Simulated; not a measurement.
Single-point calculation, with input and output: AgCNO

- system: AgCNO (P1, 8 atoms in the cell)
- method: DFT PBE, scalar-relativistic, plane waves, PAW, no spin polarisation

The structure derives from an entry of the Crystallography Open Database. Figures and captions count atoms from 1; the log counts them from 0 in places.

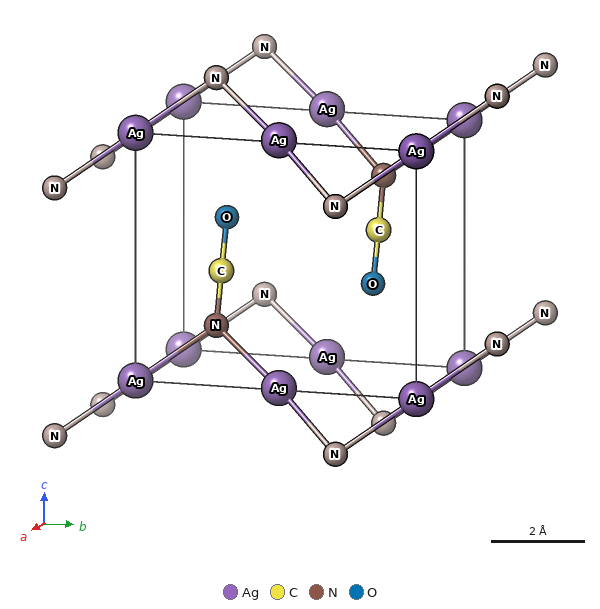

**Figure 1.** The input geometry (ball-and-stick view of the cell of the calculation, seen slightly off an axis; neighbours outside the cell are drawn fainter).

Results in brief

```json
{"quantity": "outcome", "value": "converged"}
{"quantity": "space group (tolerance 0.01 Å)", "value": "P1 (1)"}
{"quantity": "electrons treated", "value": "68"}
{"quantity": "free energy", "value": "−17582.7087 eV"}
{"quantity": "Fermi energy", "value": "6.932 eV"}
{"quantity": "gap on the k-point mesh", "value": "3.06 eV"}
{"quantity": "pressure", "value": "6.16 GPa"}
{"quantity": "largest force (length of the vector)", "value": "2.176 eV/Å"}
{"quantity": "hardware", "value": "2 threads of Arm Neoverse V2, 112 GiB of memory available, shared host"}
{"quantity": "wall time", "value": "61 s (CPU time 2 min)"}
{"quantity": "peak memory", "value": "0.58 GiB"}
```

Input
```yaml
crystal:
  lattice:
    - [3.416, 0.0, 0.0]
    - [0.0, 6.372, 0.0]
    - [0.0, 0.0, 5.473]
  atoms:
    - { symbol: Ag, position: [0.0, 0.0, 0.0] }
    - { symbol: Ag, position: [0.0100705692, 0.5123550872, 0.0093501016] }
    - { symbol: C, position: [0.3259, 0.75, 0.5792] }
    - { symbol: C, position: [0.6741, 0.25, 0.4208] }
    - { symbol: "N", position: [0.2211, 0.75, 0.7865] }
    - { symbol: "N", position: [0.7789, 0.25, 0.2135] }
    - { symbol: O, position: [0.4415, 0.75, 0.3772] }
    - { symbol: O, position: [0.5585, 0.25, 0.6228] }
basis:
  ecutwfc: 420
  fft_grid_basis: typed
kpoints:
  mp_grid: { grid: [8, 4, 6] }
hamiltonian:
  xc: pbe
  pseudopotentials: { kind: paw }
scf:
  occupations: { method: gaussian, width: 0.05 }
output:
  forces: true
  stress: true
  eigenvalues: true
  bader: true
  write_density: true
  volumetric_format: npy
```

Launched with:
```bash
dft run input.yaml --threads 2 --pin off --max-ram 4096MiB --backend cpu --events-out ev --progress --plain --runs-dir out
```

Log
```
Engine: dft, aarch64-unknown-linux-gnu
Pseudopotentials: kind: paw
Pseudopotential: Ag, paw, valence charge 19, recommended cutoff 420 eV (normal), Ag.paw
Pseudopotential: C, paw, valence charge 4, recommended cutoff 420 eV (normal), C.paw
Pseudopotential: N, paw, valence charge 5, recommended cutoff 420 eV (normal), N.paw
Pseudopotential: O, paw, valence charge 6, recommended cutoff 420 eV (normal), O.paw
Functional definition: PBE
  parameter kappa = 0.804
  parameter beta = 0.06672455060314922
  exchange = pbe_x(kappa = kappa, mu = beta*pi^2/3)
  correlation = pbe_c(beta = beta)
Crystal: 8 atoms, lattice volume = 119.129 Å³
Basis set: ecut = 420 eV, 2309 PW (Γ), exchange–correlation on 48×90×80 points (8 copies of the dense FFT grid, shifted against one another)
Bands: 42, of which v1, the nominal top of the filled ones, is band 34 counted from 1 (33 counted from 0)
Symmetry: 1 space group operations
Space group: P1 (ITA 1), of the structure as read, at distance tolerance 4.9e-5 Å
k-points: 100 of 192 (time reversal used)
Non-local potential: Ag, projectors of the file, l = 0: 3, l = 1: 2, l = 2: 2, l = 3: 1
Non-local potential: C, projectors of the file, l = 0: 2, l = 1: 2, l = 2: 1
Non-local potential: N, projectors of the file, l = 0: 2, l = 1: 2, l = 2: 1
Non-local potential: O, projectors of the file, l = 0: 2, l = 1: 2, l = 2: 1
PAW form: soft (Blöchl's): semilocal exchange-correlation on the pseudo side does not see the compensation charge
PAW one-centre angular grid: Ag, 590 points (default); XC on 64 Gauss nodes
PAW one-centre angular grid: C, 110 points (default); XC on 64 Gauss nodes
PAW one-centre angular grid: N, 110 points (default); XC on 64 Gauss nodes
PAW one-centre angular grid: O, 110 points (default); XC on 64 Gauss nodes
Initial density: superposition of atomic densities (neutral atoms: chi_scale 0, normalization atom), corrected by the library's trained network
Initial wavefunctions: pseudopotential atomic-orbital guess
Functional: x = pbe(κ = 0.804, μ = 0.2195149727645171), c = pbe(β = 0.06672455060314922)
SCF iter   1: F=—  HF=-17582.701908 eV  |F-HF|=—  |Δ(HF+E_count)|=         —  Δρ=2.67e-3  dr2=3.89e-3  ethr=1.77e-3  ⟨swp⟩=6.2  Hψ=16825  notcnv=0  defer=8
preconditioner: auto → Resta (q_TF=auto, 2.485 Å⁻¹)  ε∞=5.1  [insulator: Δε(μ)=3.069 eV  Ē_g=12.099 eV  σ=0.050 eV  W_gap=1.00  n_scr=34 (ndim 8)  ℏωp=24.5 eV  f_vac=0.103  D(μ)=0.00/eV (n_scr^D=0)  ε∞_Penn≈5.1]
SCF iter   2: F=—  HF=-17582.706767 eV  |F-HF|=—  |Δ(HF+E_count)|=   4.86e-3  Δρ=1.32e-3  dr2=9.92e-4  ethr=5.72e-6  ⟨swp⟩=2.0  Hψ=7610  notcnv=0  defer=77
SCF iter   3: F=—  HF=-17582.708529 eV  |F-HF|=—  |Δ(HF+E_count)|=   1.76e-3  Δρ=5.93e-4  dr2=3.27e-4  ethr=1.46e-6  ⟨swp⟩=2.0  Hψ=6600  notcnv=0  defer=25
automatic band count: iteration 3 solves 41 bands in place of 42: the levels show a gap, and the empty bands left out lie too high to hold charge; the band table lists the bands solved (type scf.n_extra_bands for more)
SCF iter   4: F=—  HF=-17582.708634 eV  |F-HF|=—  |Δ(HF+E_count)|=   1.05e-4  Δρ=1.31e-4  dr2=2.47e-5  ethr=4.81e-7  ⟨swp⟩=2.0  Hψ=6588  notcnv=0  defer=25
SCF iter   5: F=—  HF=-17582.708684 eV  |F-HF|=—  |Δ(HF+E_count)|=   4.93e-5  Δρ=5.72e-5  dr2=4.85e-6  ethr=3.63e-8  ⟨swp⟩=2.0  Hψ=5972  notcnv=0  defer=25
SCF iter   6: F=—  HF=-17582.708687 eV  |F-HF|=—  |Δ(HF+E_count)|=   3.26e-6  Δρ=2.78e-5  dr2=7.69e-7  ethr=7.13e-9  ⟨swp⟩=2.0  Hψ=6500  notcnv=0  defer=25
SCF iter   7: F=-17582.708687 eV  HF=-17582.708687 eV  |F-HF|=2.39e-8  |Δ(HF+E_count)|=   8.92e-8  Δρ=8.78e-6  dr2=7.45e-8  ethr=1.47e-10  ⟨swp⟩=6.2  Hψ=18202  notcnv=0
SCF 1 converged in 7 iterations: F = -17582.708687 eV  dr2 = 7.45e-8
  greatest PAW one-centre occupation: 1.000 electrons in one spin orbital (limit 2), on the Ag atom at site 0 (counted from 0), in its partial waves of l = 0
```

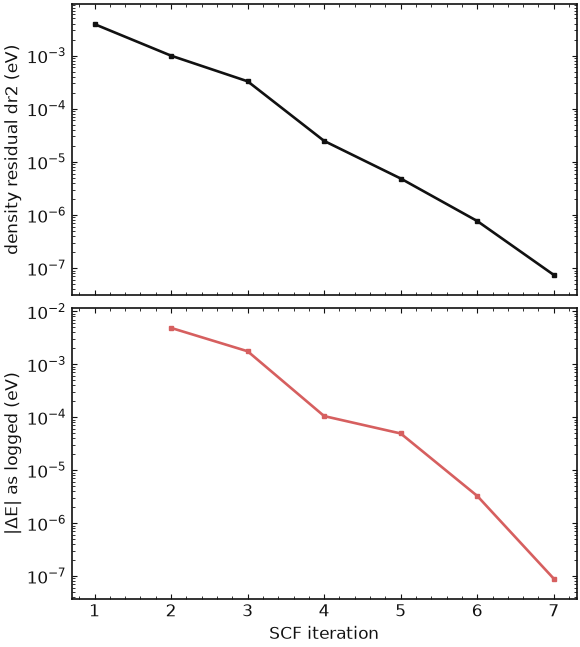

**Figure 2.** Convergence of the self-consistent field: density residual dr2 and size of the energy change against the SCF iteration. The residual falls at every step.

```
SCF converged after 7 iterations
Free energy (F): -17582.708687 eV
Harris-Foulkes:  -17582.708687 eV  (|F-HF|=2.39e-8)
Internal energy: -17582.708687 eV  (E = F + TS)
E sigma→0 (E₀):  -17582.708687 eV
Fermi energy:    6.932363 eV
--- Per-component energies (eV) ---
  E_band       = -956.596119
  E_kinetic    = 1845.815397
  E_local      = -8548.155136  (includes V_loc(G=0)·N_el)
  E_nonlocal   = 412.111164
  E_hartree    = 3602.942239
  E_xc         = -724.740629
  E_vxc        = -917.312771  (∫ρ·V_xc dr)
  E_paw        = -8579.570265  (= ΣΔE_a)
  E_vpaw       = -954.943997  (= ΣTr[D̂ρ^β])
  E_aug_tail   = 0.005781  (compensation charges beyond the density's cutoff)
  E_ewald      = -5591.117236
  E_smearing   = -0.000000  (= −TS)
  E_closure    = 0.000000  (closes the sum)
  Σ components = -17582.708687   (vs F -17582.708687, Δ=0.00e0)
--- Forces (eV/Å), atoms counted from 1 ---
  atom   1  Ag    -0.01858537     0.08500823     0.00452709
  atom   2  Ag    -0.23939346    -0.57063942     0.25935464
  atom   3  C     -0.01135784    -0.00366259     0.16016755
  atom   4  C     -0.06011642    -0.00785922     0.15535052
  atom   5  N     -0.57225983     0.26262869     1.48592041
  atom   6  N      0.86151194     0.22922129    -1.98482888
  atom   7  O      0.64785786     0.00134981    -1.71941768
  atom   8  O     -0.60763359     0.00393371     1.63871836
  max |Σ_I F_I| component: 2.08e-4 eV/Å
--- Stress (GPa, compression-positive) ---
        3.161070       0.018317      -3.651622
        0.018317       1.791902      -0.085764
       -3.651622      -0.085764      13.540041
  P = ⅓ Tr σ = 6.1643 GPa (61.643 kbar)
--- Band table (eV; the first three rows and the last of 100) ---
  k-point 0: bands = ["-84.5595", "-84.5556", "-48.1691", "-48.1462", "-48.0555", "-48.0453", "-48.0133", "-48.0087", "-16.9094", "-16.7828", "-12.2785", "-12.1604", "-2.7409", "-2.0642", "-1.5453", "-1.2963", "-0.1983", "-0.0773", "0.0254", "0.1608", "1.4311", "2.0267", "2.4792", "2.7131", "2.8147", "2.9025", "3.2622", "3.3354", "3.3974", "3.5073", "3.7724", "3.9088", "4.8135", "5.2581", "8.4615", "8.9497", "10.4644", "11.4144", "11.5064", "11.7973", "13.1366"]
  k-point 1: bands = ["-84.5595", "-84.5556", "-48.1691", "-48.1462", "-48.0555", "-48.0453", "-48.0134", "-48.0087", "-16.9083", "-16.7824", "-12.2867", "-12.1588", "-2.6604", "-2.0428", "-1.4811", "-1.3458", "-0.2945", "-0.1818", "0.0223", "0.1441", "1.4754", "2.0714", "2.4851", "2.6650", "2.8501", "2.8956", "3.2156", "3.3377", "3.4159", "3.5700", "3.7785", "4.0140", "4.7435", "5.0964", "8.5601", "9.1710", "10.5277", "11.4639", "11.5096", "11.6520", "12.2461"]
  k-point 2: bands = ["-84.5595", "-84.5556", "-48.1691", "-48.1462", "-48.0555", "-48.0453", "-48.0134", "-48.0087", "-16.9061", "-16.7816", "-12.3019", "-12.1563", "-2.4687", "-1.9703", "-1.5143", "-1.3159", "-0.4985", "-0.3814", "0.0037", "0.1359", "1.4687", "2.1089", "2.5254", "2.6907", "2.8863", "3.0039", "3.2114", "3.3365", "3.4318", "3.6168", "3.8116", "4.0939", "4.6394", "4.7389", "8.8724", "9.7445", "10.2424", "11.2679", "11.5651", "11.7202", "11.9441"]
  k-point 99: bands = ["-84.5590", "-84.5554", "-48.1617", "-48.1536", "-48.0587", "-48.0534", "-48.0153", "-48.0122", "-16.8140", "-16.7318", "-12.1697", "-12.0875", "-2.1620", "-1.9524", "-1.3928", "-1.1609", "-1.1400", "-1.0495", "-0.4993", "-0.4495", "2.0733", "2.0907", "2.2522", "2.2772", "3.0955", "3.1276", "3.2389", "3.3152", "3.3476", "3.5773", "4.1559", "4.1680", "4.9173", "5.0290", "10.2957", "10.3492", "10.4302", "10.5740", "12.4823", "12.5301", "12.6487"]
--- Bader charges: 8 sites ---
  site symbol  charge [e]  shift [e]
     0     Ag      0.6212     0.0008
     1     Ag      0.6224     0.0007
     2      C      1.9915     0.0132
     3      C      1.9907     0.0132
     4      N     -1.3966     0.0091
     5      N     -1.4035     0.0095
     6      O     -1.2144     0.0046
     7      O     -1.2113     0.0046
  estimated error of the sums over rays = 3.0e-4 e
```

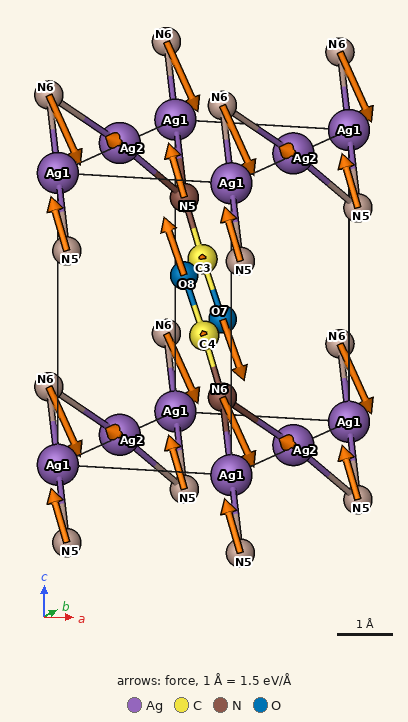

**Figure 3.** Forces on the atoms as orange arrows (ball-and-stick view of the cell of the calculation, seen slightly off an axis; neighbours outside the cell are drawn fainter; atoms are numbered from 1 in the order of the input); the smallest are left out. The largest act on N6 (2.18 eV/Å); O7 (1.84 eV/Å); O8 (1.75 eV/Å); N5 (1.61 eV/Å), among others. The geometry is not a stationary point of this energy.

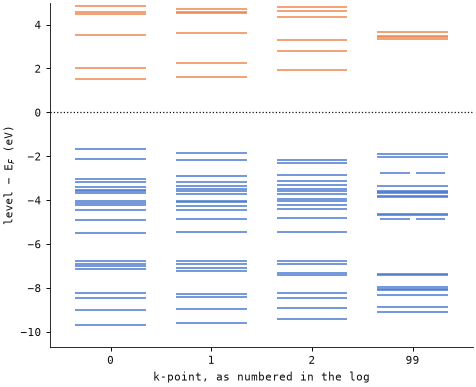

**Figure 4.** Kohn–Sham levels near the Fermi level (dotted) at the few k-points that the log prints; levels within 0.02 eV of each other stand side by side. Among these points the highest filled and lowest empty levels are 3.20 eV apart; the gap on the full mesh, 3.06 eV, has an edge at a point that isn't printed.
